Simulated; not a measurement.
# ClGaH₂OSi: a spread of methods and bases, part 2 of 2

Gaussian basis; the settings change from run to run. Earlier steps stand in the parts before.

## 7. PBE0-DH/aug-cc-pVDZ

Set apart from the defaults: atoms shaken by 0.08 Å, the search for lower states set to light.

Contents of in.yaml:

```yaml
crystal:
  periodic: [false, false, false]
  atoms:
    - {symbol: Cl, position_ang: [-0.639438, -3.161579, 0.067495]}
    - {symbol: Ga, position_ang: [0.050044, -1.290892, 0.452890]}
    - {symbol: O, position_ang: [-0.969618, 0.104542, -0.762461]}
    - {symbol: Si, position_ang: [0.098216, 0.919657, 0.086310]}
    - {symbol: H, position_ang: [1.353629, 1.558187, -0.745385]}
    - {symbol: H, position_ang: [-0.085518, 1.933661, 1.178033]}
basis:
  gaussian: {orbitals: aug-cc-pVDZ}
hamiltonian: {xc: {name: PBE0-DH}}
scf: {lower_state_search: light}
output: {forces: true}
```

The run is started by

```console
> dft run in.yaml --threads 2 --pin off --events-out ev --progress --plain --max-ram 4352MiB
```

The log of the run:

```text
Functional definition: PBE0-DH
  name "PBE0-DH"
  cite "Brémond & Adamo, J. Chem. Phys. 135, 024106 (2011) doi:10.1063/1.3604569"
  cite "Perdew, Burke & Ernzerhof, Phys. Rev. Lett. 77, 3865 (1996) doi:10.1103/PhysRevLett.77.3865"
  parameter a = 1/2
  parameter c = 1/8
  exchange = (1 - a)*pbe_x + a*exact_x
  correlation = (1 - c)*pbe_c + c*(mp2_os + mp2_ss)
1343 factors; integrals over basis functions are off by at most 5.4e-4 eV
mean field evaluation 1: about -74827.7672 eV, gradient 5.8e1 eV
mean field evaluation 2: about -74827.8602 eV, gradient 5.8e1 eV
mean field evaluation 4: about -74834.5980 eV, gradient 7.1e0 eV
mean field evaluation 8: about -74834.7896 eV, gradient 6.6e-1 eV
mean field evaluation 16: about -74834.7914 eV, gradient 2.3e-4 eV
mean field -74834.79141576 eV, -2750.1278596858 hartree, gradient 2.7e-6 eV, S^2 0.000000; 0 other end points of the search recorded, 0 dependent functions left out
20 core orbitals not correlated: weight in the atoms' cores, before any rotation towards them, 1.000 or more for the frozen orbitals, at most 0.000 for the correlated occupied ones
reference -74834.79145566 eV, -2750.1278611520 hartree; 16, 16 occupied and 95, 95 virtual orbitals, 1343 factors
second order -18.54045943 eV of doubles, -0.00000000 eV of singles
the calculation of the forces begins
Total energy: -74837.10901309 eV, -2750.2130298167 hartree
Atom 0 at    -0.639438    -3.161579     0.067495 Å, force    -0.625017    -1.919070    -0.291076 eV/Å
Atom 1 at     0.050044    -1.290892     0.452890 Å, force     0.168476     1.252245    -0.053618 eV/Å
Atom 2 at    -0.969618     0.104542    -0.762461 Å, force    -1.072114    -1.362155    -0.208678 eV/Å
Atom 3 at     0.098216     0.919657     0.086310 Å, force     3.242206     3.127968    -0.374802 eV/Å
Atom 4 at     1.353629     1.558187    -0.745385 Å, force    -1.294678    -0.841386     0.926516 eV/Å
Atom 5 at    -0.085518     1.933661     1.178033 Å, force    -0.418872    -0.257602     0.001658 eV/Å
Dipole moment:     0.334274     0.053082     0.427241 e Å
```

Wall time 15 s (2 threads of Arm Neoverse V1, shared host); peak memory 0.5 GiB.

Largest force 4.521 eV/Å, dipole 2.62 D.

## 8. wB97M-V/ANO-RCC-VTZP

Options: high accuracy.

Contents of in.yaml:

```yaml
crystal:
  periodic: [false, false, false]
  atoms:
    - {symbol: Cl, position_ang: [-0.665756, -3.275121, 0.057115]}
    - {symbol: Ga, position_ang: [0.079871, -1.300360, 0.293273]}
    - {symbol: O, position_ang: [-0.860085, 0.062041, -0.725573]}
    - {symbol: Si, position_ang: [0.262061, 0.968652, 0.016084]}
    - {symbol: H, position_ang: [1.369295, 1.565793, -0.774636]}
    - {symbol: H, position_ang: [-0.143388, 1.914896, 1.087537]}
basis:
  gaussian: {orbitals: ANO-RCC-VTZP}
hamiltonian: {xc: {name: wB97M-V}}
accuracy: high
output: {forces: true}
```

Same command.

The log of the run:

```text
Functional definition: wB97M-V
  name "wB97M-V"
  cite "Mardirossian & Head-Gordon, J. Chem. Phys. 144, 214110 (2016) doi:10.1063/1.4952647"
  cite "Becke, J. Chem. Phys. 107, 8554 (1997) doi:10.1063/1.475007"
  cite "Vydrov & Van Voorhis, J. Chem. Phys. 133, 244103 (2010) doi:10.1063/1.3521275"
  # Of w^i u^j: cxij and so on, Table III.
  parameter omega = 0.3/bohr
  parameter cx = 0.15
  parameter cx01 = 1.007
  parameter cx10 = 0.259
  parameter css00 = 0.443
  parameter css04 = -1.437
  parameter css10 = -4.535
  parameter css20 = -3.390
  parameter css43 = 4.278
  parameter cos00 = 1.000
  parameter cos10 = 1.358
  parameter cos20 = 2.924
  parameter cos21 = -8.812
  parameter cos60 = -1.390
  parameter cos61 = 9.142
  parameter b = 6.0
  parameter c = 0.01
  gx(w, u) = 1 - cx + cx01*u + cx10*w
  gss(w, u) = css00 + css04*u^4 + css10*w + css20*w^2 + css43*w^4*u^3
  gos(w, u) = cos00 + cos10*w + (cos20 + cos21*u)*w^2 + (cos60 + cos61*u)*w^6
  exchange = spin_sum(e_x_unif_sr(omega)*gx(b97_w, b97_u_x)) + cx*exact_x_sr(omega) + exact_x_lr(omega)
  correlation = spin_sum(e_c_pw_mod_same_spin*gss(b97_w, b97_u_same))
      + integral(e_c_pw_mod_opposite_spin*gos(b97_w_opposite, b97_u_opposite)) + vv10(b, c)
3022 factors; integrals over basis functions are off by at most 4.2e-9 eV
562 factors; integrals over basis functions are off by at most 1.7e-9 eV
mean field evaluation 1: about -75422.0280 eV, gradient 6.5e1 eV
mean field evaluation 2: about -75405.1984 eV, gradient 1.2e2 eV
mean field evaluation 4: about -75429.4385 eV, gradient 4.0e0 eV
mean field evaluation 8: about -75429.5530 eV, gradient 6.2e-1 eV
mean field evaluation 16: about -75429.5540 eV, gradient 4.3e-4 eV
mean field -75429.55398890 eV, -2771.9849811039 hartree, gradient 6.9e-8 eV, S^2 0.000000; 0 other end points of the search recorded, 0 dependent functions left out
the calculation of the forces begins
reference -75429.55399570 eV, -2771.9849813539 hartree; 36, 36 occupied and 133, 133 virtual orbitals, 3022 factors
Total energy: -75429.55399570 eV, -2771.9849813539 hartree
Relativity: scalar
Atom 0 at    -0.665756    -3.275121     0.057115 Å, force     0.004492     0.061464    -0.007720 eV/Å
Atom 1 at     0.079871    -1.300360     0.293273 Å, force     0.076353    -0.041273     0.069596 eV/Å
Atom 2 at    -0.860085     0.062041    -0.725573 Å, force    -0.098895    -0.006373    -0.079108 eV/Å
Atom 3 at     0.262061     0.968652     0.016084 Å, force     0.058232     0.246660     0.000932 eV/Å
Atom 4 at     1.369295     1.565793    -0.774636 Å, force    -0.117583    -0.107675     0.128220 eV/Å
Atom 5 at    -0.143388     1.914896     1.087537 Å, force     0.077401    -0.152803    -0.111920 eV/Å
Dipole moment:     0.415337     0.404544     0.261711 e Å
```

Run time: 6.4 min. Hardware: 2 threads of Arm Neoverse V1, shared host; peak memory 1.4 GiB.

Largest force 0.253 eV/Å, dipole 3.06 D.

## 9. B2GP-PLYP/ANO-RCC-VTZP

This run has atoms shaken by 0.08 Å.

Contents of in.yaml:

```yaml
crystal:
  periodic: [false, false, false]
  atoms:
    - {symbol: Cl, position_ang: [-0.738148, -3.319812, -0.001482]}
    - {symbol: Ga, position_ang: [0.051839, -1.348702, 0.427880]}
    - {symbol: O, position_ang: [-0.841250, -0.014058, -0.734379]}
    - {symbol: Si, position_ang: [0.300942, 0.937731, -0.021929]}
    - {symbol: H, position_ang: [1.455560, 1.509977, -0.714724]}
    - {symbol: H, position_ang: [-0.075742, 1.914867, 1.022016]}
basis:
  gaussian: {orbitals: ANO-RCC-VTZP}
hamiltonian: {xc: {name: B2GP-PLYP}}
```

The command is unchanged.

The log of the run:

```text
Functional definition: B2GP-PLYP
  name "B2GP-PLYP"
  cite "Karton, Tarnopolsky, Lamère, Schatz & Martin, J. Phys. Chem. A 112, 12868 (2008) doi:10.1021/jp801805p"
  cite "Becke, Phys. Rev. A 38, 3098 (1988) doi:10.1103/PhysRevA.38.3098"
  cite "Lee, Yang & Parr, Phys. Rev. B 37, 785 (1988) doi:10.1103/PhysRevB.37.785"
  parameter a = 0.65
  parameter c = 0.36
  exchange = (1 - a)*b88_x + a*exact_x
  correlation = (1 - c)*lyp_c + c*(mp2_os + mp2_ss)
1047 factors; integrals over basis functions are off by at most 8.3e-4 eV
mean field evaluation 1: about -75395.4632 eV, gradient 5.7e1 eV
mean field evaluation 2: about -75395.6364 eV, gradient 5.7e1 eV
mean field evaluation 4: about -75401.7000 eV, gradient 6.4e0 eV
mean field evaluation 8: about -75401.8313 eV, gradient 6.6e-1 eV
mean field evaluation 16: about -75401.8326 eV, gradient 5.1e-4 eV
mean field -75401.83257412 eV, -2770.9662379010 hartree, gradient 1.4e-6 eV, S^2 0.000000; 0 other end points of the search recorded, 0 dependent functions left out
20 core orbitals not correlated: weight in the atoms' cores, before any rotation towards them, 1.000 or more for the frozen orbitals, at most 0.000 for the correlated occupied ones
reference -75401.83270491 eV, -2770.9662427074 hartree; 16, 16 occupied and 133, 133 virtual orbitals, 1047 factors
second order -31.73539561 eV of doubles, -0.00000000 eV of singles
Total energy: -75413.25744732 eV, -2771.3860942473 hartree
Relativity: scalar
```

Wall time 15 s (2 threads of Arm Neoverse V1, shared host); peak memory 0.42 GiB.

## 10. B3LYP5/ANO-RCC-VTZP

Set apart from the defaults: the search for lower states set to full.

Contents of in.yaml:

```yaml
crystal:
  periodic: [false, false, false]
  atoms:
    - {symbol: Cl, position_ang: [-0.665756, -3.275121, 0.057115]}
    - {symbol: Ga, position_ang: [0.079871, -1.300360, 0.293273]}
    - {symbol: O, position_ang: [-0.860085, 0.062041, -0.725573]}
    - {symbol: Si, position_ang: [0.262061, 0.968652, 0.016084]}
    - {symbol: H, position_ang: [1.369295, 1.565793, -0.774636]}
    - {symbol: H, position_ang: [-0.143388, 1.914896, 1.087537]}
basis:
  gaussian: {orbitals: ANO-RCC-VTZP}
hamiltonian: {xc: {name: B3LYP5}}
scf: {lower_state_search: full}
output: {forces: true}
```

Launched as before.

The log of the run:

```text
Functional definition: B3LYP5
  name "B3LYP5"
  cite "Stephens, Devlin, Chabalowski & Frisch, J. Phys. Chem. 98, 11623 (1994) doi:10.1021/j100096a001"
  cite "Becke, Phys. Rev. A 38, 3098 (1988) doi:10.1103/PhysRevA.38.3098"
  cite "Lee, Yang & Parr, Phys. Rev. B 37, 785 (1988) doi:10.1103/PhysRevB.37.785"
  cite "Vosko, Wilk & Nusair, Can. J. Phys. 58, 1200 (1980) doi:10.1139/p80-159"
  parameter a0 = 0.2
  parameter ax = 0.72
  parameter ac = 0.81
  exchange = (1 - a0 - ax)*slater_x + ax*b88_x + a0*exact_x
  correlation = (1 - ac)*vwn5_c + ac*lyp_c
1046 factors; integrals over basis functions are off by at most 8.2e-4 eV
mean field evaluation 1: about -75421.6808 eV, gradient 7.3e1 eV
mean field evaluation 2: about -75421.7518 eV, gradient 7.3e1 eV
mean field evaluation 4: about -75429.2779 eV, gradient 2.5e1 eV
mean field evaluation 8: about -75430.9891 eV, gradient 6.8e-1 eV
mean field evaluation 16: about -75430.9964 eV, gradient 7.2e-4 eV
mean field -75430.99637596 eV, -2772.0379878509 hartree, gradient 3.3e-5 eV, S^2 0.000000; 0 other end points of the search recorded, 0 dependent functions left out
the calculation of the forces begins
reference -75430.99664574 eV, -2772.0379977650 hartree; 36, 36 occupied and 133, 133 virtual orbitals, 1046 factors
Total energy: -75430.99664574 eV, -2772.0379977650 hartree
Relativity: scalar
Atom 0 at    -0.665756    -3.275121     0.057115 Å, force    -0.129071    -0.290244    -0.050408 eV/Å
Atom 1 at     0.079871    -1.300360     0.293273 Å, force     0.300441    -0.094395     0.261684 eV/Å
Atom 2 at    -0.860085     0.062041    -0.725573 Å, force    -0.286201     0.110133    -0.253089 eV/Å
Atom 3 at     0.262061     0.968652     0.016084 Å, force     0.117285     0.386726     0.022655 eV/Å
Atom 4 at     1.369295     1.565793    -0.774636 Å, force    -0.038717    -0.047394     0.055786 eV/Å
Atom 5 at    -0.143388     1.914896     1.087537 Å, force     0.036264    -0.064825    -0.036628 eV/Å
Dipole moment:     0.413748     0.402484     0.260801 e Å
```

It took 19 s on 2 threads of Arm Neoverse V1, shared host; peak memory 0.53 GiB.

Largest force 0.409 eV/Å, dipole 3.04 D.

## 11. All runs side by side

| level | charge | multiplicity | geometry | functions | energy (eV) | time |
| --- | --- | --- | --- | --- | --- | --- |
| PBE/def2-SVP | 0 | 3 | shaken | 92 | -74823.747 | 6.5 s |
| r2SCAN/STO-3G | 0 | 1 | relaxed | 43 | -73988.546 | 8.5 s |
| B3LYP/def2-SVP | 0 | 1 | shaken | 92 | -74845.419 | 7 s |
| B97/def2-SVP | 0 | 3 | shaken | 92 | -74835.320 | 8.5 s |
| r2SCAN/STO-3G | 0 | 1 | shaken | 43 | -73988.567 | 2.9 s |
| PBE0-DH/aug-cc-pVDZ | 0 | 1 | shaken | 131 | -74837.109 | 15 s |
| wB97M-V/ANO-RCC-VTZP | 0 | 1 | relaxed | 169 | -75429.554 | 6.4 min |
| B2GP-PLYP/ANO-RCC-VTZP | 0 | 1 | shaken | 169 | -75413.257 | 15 s |
| B3LYP5/ANO-RCC-VTZP | 0 | 1 | relaxed | 169 | -75430.997 | 19 s |

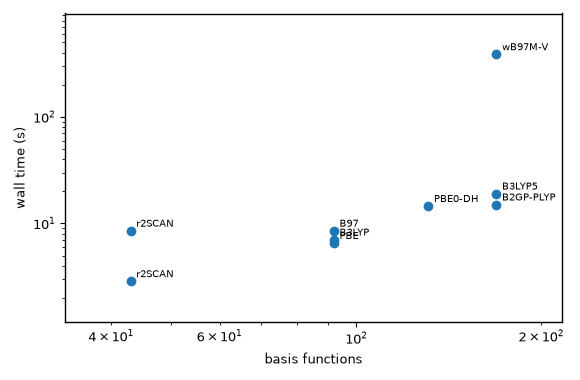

Wall time against the number of basis functions (shared host).

## 12. Outcome

What follows sums up all 2 parts.

```
                                         quantity                          value
                                             runs                              9
                                         quickest           r2SCAN/STO-3G, 2.9 s
                                          slowest  wB97M-V/ANO-RCC-VTZP, 6.4 min
spread of total energies, same state and geometry                      1442.5 eV
                  dipole, same state and geometry                 3.04 to 3.06 D
```

What this shows: Run time spans a factor of 135, from r2SCAN/STO-3G to wB97M-V/ANO-RCC-VTZP. The jobs differ in tasks and options as well as level. The totals spread over 1442 eV; they can't be compared across methods or bases. Some of these runs are scalar-relativistic and others not, which shifts the totals of all-electron atoms past neon by eV; core potentials, where a basis has them, take the core out of the total altogether. At the PBE0-D4/def2-TZVP geometry and in the same state, runs without warnings or point charges leave forces up to 0.41 eV/Å (B3LYP5/ANO-RCC-VTZP), against 10.6 eV/Å where the atoms were moved.
